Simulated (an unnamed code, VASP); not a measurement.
# YSi2Ir2 in two plane-wave programs

One calculation is typed for both programs; each brings its own data sets and cutoff. How far apart do they land? The cell comes out of the VASP series on this material, whose earlier steps may have relaxed, scaled or displaced it; both programs get it as it stands.

Method: plane waves, with VASP 6.6.1 beside it; relaxation of cell and atoms at PBEsol, spin-orbit coupling, in the unnamed code.

**1. The starting structure**

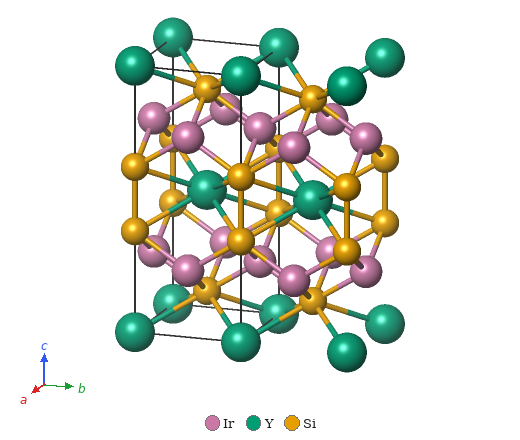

Start, viewed slightly off an axis; iridium pink, yttrium teal, silicon orange. 1×2×1 cells are drawn. This picture shows the conventional cell, with its axes. Some periodic images of atoms are drawn too.

Coordinates:

```cif
data_structure
_symmetry_space_group_name_H-M 'P 1'
_symmetry_Int_Tables_number 1
_cell_length_a 5.7210
_cell_length_b 5.7210
_cell_length_c 5.7210
_cell_angle_alpha 138.655
_cell_angle_beta 138.655
_cell_angle_gamma 59.902
_cell_volume 80.88
loop_
_atom_site_label
_atom_site_type_symbol
_atom_site_fract_x
_atom_site_fract_y
_atom_site_fract_z
_atom_site_occupancy
Ir1 Ir 0.25000 0.75000 0.50000 1
Ir2 Ir 0.75000 0.25000 0.50000 1
Y3 Y 0.00000 0.00000 0.00000 1
Si4 Si 0.37917 0.37917 0.00000 1
Si5 Si 0.62083 0.62083 0.00000 1
```

**2. VASP: relaxation of cell and atoms, PBEsol, spin-orbit coupling**

The relaxed volume is the usual yardstick between codes: its relative difference is about their pressure difference at one cell divided by the bulk modulus.

Lines of VASP's logs that name or quote its potential files are left out.

INCAR

```
SYSTEM = YSi2Ir2
PREC = Accurate
ENCUT = 450
EDIFF = 1E-06
NELM = 100
ISMEAR = 1
SIGMA = 0.15
LREAL = .FALSE.
ALGO = Normal
GGA = PS
LNONCOLLINEAR = .TRUE.
MAGMOM = 0 0 0 0 0 0 0 0 0 0 0 0 0 0 0
NBANDS = 48
GGA_COMPAT = .FALSE.
LASPH = .TRUE.
LSORBIT = .TRUE.
LMAXMIX = 4
LORBIT = 11
LWAVE = .FALSE.
LCHARG = .FALSE.
KPAR = 8
IBRION = 2
NSW = 50
ISIF = 3
EDIFFG = -0.006
```

POSCAR

```
YSi2Ir2
1.0
   -2.0196891989      2.0196891989      4.9570074203
    2.0196891989     -2.0196891989      4.9570074203
    2.0196891989      2.0196891989     -4.9570074203
Ir Y Si
2 1 2
Direct
    0.2500000000      0.7500000000      0.5000000000
    0.7500000000      0.2500000000      0.5000000000
    0.0000000000      0.0000000000      0.0000000000
    0.3791742794      0.3791742794      0.0000000000
    0.6208257206      0.6208257206      0.0000000000
```

KPOINTS

```
Automatic mesh
0
Gamma
8 8 8
0 0 0
```

PAW data sets: Ir, Y_sv and Si (PBE family, release 64).

Command:

```bash
> mpirun -np 8 vasp_ncl
```

Numbers of over 12 decimals in the logs are rounded to 6 here.

Output:

```text
[banner, memory and clock lines left out]
running    8 mpi-ranks, on    1 nodes
 distrk:  each k-point on    1 cores,    8 groups
 distr:  one band on    1 cores,    1 groups

 POSCAR found type information on POSCAR IrY Si
 POSCAR found :  3 types and       5 ions
|                                                                             |
|           W    W    AA    RRRRR   N    N  II  N    N   GGGG   !!!           |
|           W    W   A  A   R    R  NN   N  II  NN   N  G    G  !!!           |
|           W    W  A    A  R    R  N N  N  II  N N  N  G       !!!           |
|           W WW W  AAAAAA  RRRRR   N  N N  II  N  N N  G  GGG   !            |
|           WW  WW  A    A  R   R   N   NN  II  N   NN  G    G                |
|           W    W  A    A  R    R  N    N  II  N    N   GGGG   !!!           |
|                                                                             |
|     For optimal performance we recommend to set                             |
|       NCORE = 2 up to number-of-cores-per-socket                            |
|     NCORE specifies how many cores store one orbital (NPAR=cpu/NCORE).      |
|     This setting can greatly improve the performance of VASP for DFT.       |
|     The default, NCORE=1 might be grossly inefficient on modern             |
|     multi-core architectures or massively parallel machines. Do your        |
|     Unfortunately you need to use the default for GW and RPA                |
|     calculations (for HF NCORE is supported but not extensively tested      |
|     yet).                                                                   |
|                                                                             |

|                                                                             |
|               ----> ADVICE to this user running VASP <----                  |
|                                                                             |
|     You enforced a specific xc type in the INCAR file but a different       |
|     [... a line on the potential file left out ...]
|     I HOPE YOU KNOW WHAT YOU ARE DOING!                                     |
|                                                                             |

 LDA part: xc-table for (Slater+PW92), standard interpolation
 POSCAR, INCAR and KPOINTS ok, starting setup
 FFT: planning ... GRIDC
 FFT: planning ... GRID_SOFT
 FFT: planning ... GRID
 WAVECAR not read
 entering main loop
       N       E                     dE             d eps       ncg     rms          rms(c)
DAV:   1     0.265459963359E+03    0.26546E+03   -0.15130E+04  5664   0.133E+03
DAV:   2    -0.215461571245E+02   -0.28701E+03   -0.27239E+03  5664   0.395E+02
DAV:   3    -0.452602753648E+02   -0.23714E+02   -0.22690E+02  8336   0.963E+01
DAV:   4    -0.467028767226E+02   -0.14426E+01   -0.14346E+01  8968   0.222E+01
DAV:   5    -0.467414868527E+02   -0.38610E-01   -0.38570E-01  8552   0.305E+00    0.403E+01
DAV:   6    -0.447555774078E+02    0.19859E+01   -0.81355E+00  8520   0.245E+01    0.208E+01
DAV:   7    -0.444275162231E+02    0.32806E+00   -0.18701E+00  8720   0.103E+01    0.146E+01
DAV:   8    -0.443640688762E+02    0.63447E-01   -0.39931E-01  8712   0.448E+00    0.590E+00
DAV:   9    -0.443507798042E+02    0.13289E-01   -0.11359E-01  8600   0.283E+00    0.131E+00
DAV:  10    -0.443441211156E+02    0.66587E-02   -0.44174E-02  8416   0.176E+00    0.411E-01
DAV:  11    -0.443440344977E+02    0.86618E-04   -0.17050E-03  7528   0.258E-01    0.144E-01
DAV:  12    -0.443440317094E+02    0.27882E-05   -0.17841E-04  7640   0.809E-02    0.960E-02
DAV:  13    -0.443440331466E+02   -0.14372E-05   -0.12697E-05  8408   0.248E-02    0.205E-02
DAV:  14    -0.443440327830E+02    0.36366E-06   -0.57526E-06  7272   0.117E-02
   1 F= -.44344033E+02 E0= -.44342634E+02  d E =-.443440E+02  mag=    -0.0000     0.0000     0.0000
 curvature:   0.00 expect dE= 0.000E+00 dE for cont linesearch  0.000E+00
 trial: gam= 0.00000 g(F)=  0.127E-06 g(S)=  0.730E-05 ort = 0.000E+00 (trialstep = 0.100E+01)
 search vector abs. value=  0.743E-05
 reached required accuracy - stopping structural energy minimisation
```

OUTCAR, selected parts (step 2):

```text
ion  position               nearest neighbor table
   1  0.250  0.750  0.500-   4 2.39   5 2.39   4 2.39   5 2.39   2 2.86   2 2.86   2 2.86   2 2.86
                             3 3.20   3 3.20   3 3.20   3 3.20
   2  0.750  0.250  0.500-   4 2.39   5 2.39   4 2.39   5 2.39   1 2.86   1 2.86   1 2.86   1 2.86
                             3 3.20   3 3.20   3 3.20   3 3.20
   3  0.000  0.000  0.000-   5 3.10   5 3.10   5 3.10   4 3.10   5 3.10   4 3.10   4 3.10   4 3.10
                             1 3.20   2 3.20   2 3.20   1 3.20   2 3.20   1 3.20   1 3.20   2 3.20
   4  0.379  0.379  0.000-   1 2.39   2 2.39   1 2.39   2 2.39   5 2.40   3 3.10   3 3.10   3 3.10
                             3 3.10
   5  0.621  0.621  0.000-   1 2.39   2 2.39   1 2.39   2 2.39   4 2.40   3 3.10   3 3.10   3 3.10
                             3 3.10

  LATTYP: Found a body centered tetragonal cell.
 ALAT       =     4.0393783978
 C/A-ratio  =     2.4543416992

 Subroutine GETGRP returns: Found 16 space group operations
 (whereof 16 operations were pure point group operations)

The static configuration has the point symmetry D_4h.

 Found     59 irreducible k-points:

   k-points           NKPTS =     59   k-points in BZ     NKDIM =     59   number of bands    NBANDS=     48

   dimension x,y,z NGX =    40 NGY =   40 NGZ =   40
   dimension x,y,z NGXF=    80 NGYF=   80 NGZF=   80

   ENCUT  =  450.0 eV  33.07 Ry    5.75 a.u.   9.90  9.90  9.90*2*pi/ulx,y,z

   NELECT =      37.0000    total number of electrons

 k-points in reciprocal lattice and weights: Automatic mesh
   0.00000000  0.00000000  0.00000000       0.002
   0.12500000  0.00000000  0.00000000       0.016
   0.25000000  0.00000000  0.00000000       0.016
   0.37500000  0.00000000 -0.00000000       0.016
   0.50000000  0.00000000  0.00000000       0.008
   0.12500000  0.12500000  0.00000000       0.016
   0.25000000  0.12500000 -0.00000000       0.031
   0.37500000  0.12500000 -0.00000000       0.031
   0.50000000  0.12500000 -0.00000000       0.031
[...]
-0.37500000 -0.37500000  0.37500000       0.004
   0.50000000  0.50000000  0.50000000       0.002

 average (electrostatic) potential at core
       1 -50.0463       2 -50.0463       3 -31.8796       4 -80.8059       5 -80.8059

 E-fermi :   8.3787

 k-point     1 :       0.0000    0.0000    0.0000
  band No.  band energies     occupation
    ...
     34       7.4164      1.00000
     35       7.5460      1.00000
     36       7.5460      1.00000
     37       7.7411      1.00000
     38       7.7411      1.00000
     39       9.0650     -0.00000
     40       9.0650     -0.00000
     41      10.6247     -0.00000
     42      10.6247     -0.00000
     43      10.7570     -0.00000
    ...

 k-point     2 :       0.1250    0.0000    0.0000
  band No.  band energies     occupation
    ...
     34       7.1801      1.00000
     35       7.3934      1.00000
     36       7.3934      1.00000
     37       7.7795      1.00000
     38       7.7795      1.00000
     39       9.1998     -0.00000
     40       9.1998     -0.00000
     41       9.8671     -0.00000
     42       9.8671     -0.00000
     43      10.4423     -0.00000
    ...

 k-point     3 :       0.2500    0.0000    0.0000
  band No.  band energies     occupation
    ...
     34       6.6439      1.00000
     35       7.1370      1.00000
     36       7.1370      1.00000
     37       8.0952      1.01120
     38       8.0952      1.01120
     39       8.8763     -0.00001
     40       8.8763     -0.00001
     41       9.9868     -0.00000
     42       9.9868     -0.00000
     43      10.4712     -0.00000
    ...

  Total       -0.0191160     -0.0191160     -0.0050903      0.0000000      0.0000000      0.0000000
  in kB       -0.3786682     -0.3786682     -0.1008333      0.0000000      0.0000000      0.0000000
  external PRESSURE =      -0.2860565 kB  Pullay stress =       0.0000000 kB

  energy-cutoff  :      450.00
  volume of cell :       80.88
      direct lattice vectors                 reciprocal lattice vectors
    -2.019689199  2.019689199  4.957007420     0.000000000  0.247562843  0.100867309
     2.019689199 -2.019689199  4.957007420     0.247562843  0.000000000  0.100867309
     2.019689199  2.019689199 -4.957007420     0.247562843  0.247562843  0.000000000

 POSITION                                       TOTAL-FORCE (eV/Angst)
 -----------------------------------------------------------------------------------
      2.01969      0.00000      2.47850         0.000000      0.000000      0.000000
      0.00000      2.01969      2.47850         0.000000      0.000000      0.000000
      0.00000      0.00000      0.00000         0.000000      0.000000      0.000000
      0.00000      0.00000      3.75914        -0.000000     -0.000000     -0.001147
      0.00000      0.00000      6.15488        -0.000000     -0.000000      0.001147
 -----------------------------------------------------------------------------------
    total drift:                                0.000000     -0.000000     -0.000000

  FREE ENERGIE OF THE ION-ELECTRON SYSTEM (eV)
  ---------------------------------------------------
  free  energy   TOTEN  =       -44.3440327830 eV

  energy  without entropy=      -44.3398372631  energy(sigma->0) =      -44.34263428

 reached required accuracy - stopping structural energy minimisation

 Spin-Orbit-Coupling matrix elements
 Ion:    1  E_soc:     -0.6765834
 Ion:    2  E_soc:     -0.6765834
 Ion:    3  E_soc:     -0.1014929
 Ion:    4  E_soc:     -0.0010639
 Ion:    5  E_soc:     -0.0010639

 total charge
# of ion       s       p       d       f       tot
--------------------------------------------------
    1        0.673   0.751   7.205   0.000   8.629
    2        0.673   0.751   7.205   0.000   8.629
    3        2.170   6.378   1.018   0.049   9.613
    4        0.732   0.933   0.000   0.000   1.665
    5        0.732   0.933   0.000   0.000   1.665
--------------------------------------------------
tot          4.979   9.747  15.427   0.049  30.201

 magnetization (x)
# of ion       s       p       d       f       tot
--------------------------------------------------
    1        0.000   0.000   0.000   0.000   0.000
    2        0.000   0.000   0.000   0.000   0.000
    3        0.000   0.000   0.000   0.000   0.000
    4       -0.000  -0.000   0.000   0.000  -0.000
    5       -0.000  -0.000   0.000   0.000  -0.000
--------------------------------------------------
tot          0.000  -0.000   0.000   0.000   0.000

 magnetization (y)
# of ion       s       p       d       f       tot
--------------------------------------------------
    1       -0.000   0.000  -0.000   0.000  -0.000
    2       -0.000   0.000  -0.000   0.000  -0.000
    3        0.000   0.000   0.000   0.000   0.000
    4        0.000   0.000   0.000   0.000   0.000
    5        0.000   0.000   0.000   0.000   0.000
--------------------------------------------------
tot         -0.000   0.000  -0.000   0.000  -0.000

 magnetization (z)
# of ion       s       p       d       f       tot
--------------------------------------------------
    1        0.000   0.000   0.000   0.000   0.000
    2        0.000   0.000   0.000   0.000   0.000
    3        0.000   0.000  -0.000   0.000  -0.000
    4        0.000   0.000   0.000   0.000   0.000
    5        0.000   0.000   0.000   0.000   0.000
--------------------------------------------------
tot          0.000   0.000  -0.000   0.000  -0.000

[... 3 further parts left out ...]
```

CONTCAR:

```
YSi2Ir2
   1.00000000000000
    -2.0196891989000001    2.0196891989000001    4.9570074203000001
     2.0196891989000001   -2.0196891989000001    4.9570074203000001
     2.0196891989000001    2.0196891989000001   -4.9570074203000001
  Ir              Y               Si
     2     1     2
Direct
     0.2500000000000000    0.7500000000000000    0.5000000000000000
     0.7500000000000000    0.2500000000000000    0.5000000000000000
     0.0000000000000000    0.0000000000000000    0.0000000000000000
     0.3791742793999973    0.3791742793999973    0.0000000000000000
     0.6208257206000027    0.6208257206000027    0.0000000000000000
```

(Part 1 of 2 ends here.)

[Lines on the potential files, build, host, timing and source positions are cut from VASP's logs without a mark.]

[Logs are printed without paths, hosts, clocks, repeated set-up lines and the standing remarks that a program may print on its own settings, such as how far it seeks lower states.]

[Hosts, paths, dates, database ids (printed as entryN), source tags and the programs' standing remarks are cut or masked in the printed files.]
